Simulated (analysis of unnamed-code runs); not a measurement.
# Charge states of V_F in LiAsF₆

An F vacancy (V_F) in LiAsF₆ (R3̄), in a supercell of 64 atoms, by PBEsol in Quantum ESPRESSO. Formation energies are given with chemical potentials of the pure elements. For F this is the F-rich limit, where the defect costs the most; other conditions shift all charge states alike. The solid line is the lowest formation energy, dotted lines continue each charge state, and the slope is the charge.

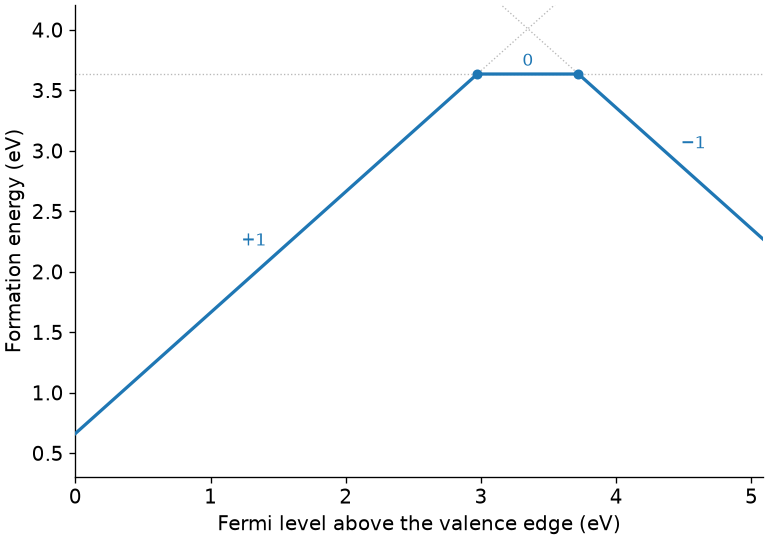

From the valence edge to the conduction edge the lowest charge state goes +1 → 0 → −1. The transition levels are ε(+1/0) = 2.97 eV and ε(0/−1) = 3.72 eV above the valence edge.

| charge state | formation energy at the valence edge (eV) | at the conduction edge (eV) |
| --- | --- | --- |
| +1 | 0.66 | 5.75 |
| 0 | 3.64 | 3.64 |
| −1 | 7.36 | 2.27 |

Charge states from +1 to −1 were run. Charged states carry corrections for the periodic images and the potential's zero, of up to 0.46 eV. The gap of 5.09 eV is that of PBEsol, which is as a rule too small; with a hybrid functional levels can move by an eV or more too. The host's structure is taken as given; whether LiAsF₆ has it at room conditions isn't tested.

Unless a measurement is named, the values are calculated.

Wall times in the study that this comes from, which may hold more runs than are used here (Quantum ESPRESSO's pw.x and pp.x, relaxation of atoms and post-processing, Li8As8F47, 63 atoms, cutoff 367.4 eV), all on 4 MPI ranks of Arm Neoverse V1, shared host:

| level | charge | wall time |
| --- | --- | --- |
| PBEsol | -1 | 15 min |
| PBEsol | +1 | 19 min |
| PBEsol, spin-polarised | 0 | 24 min |
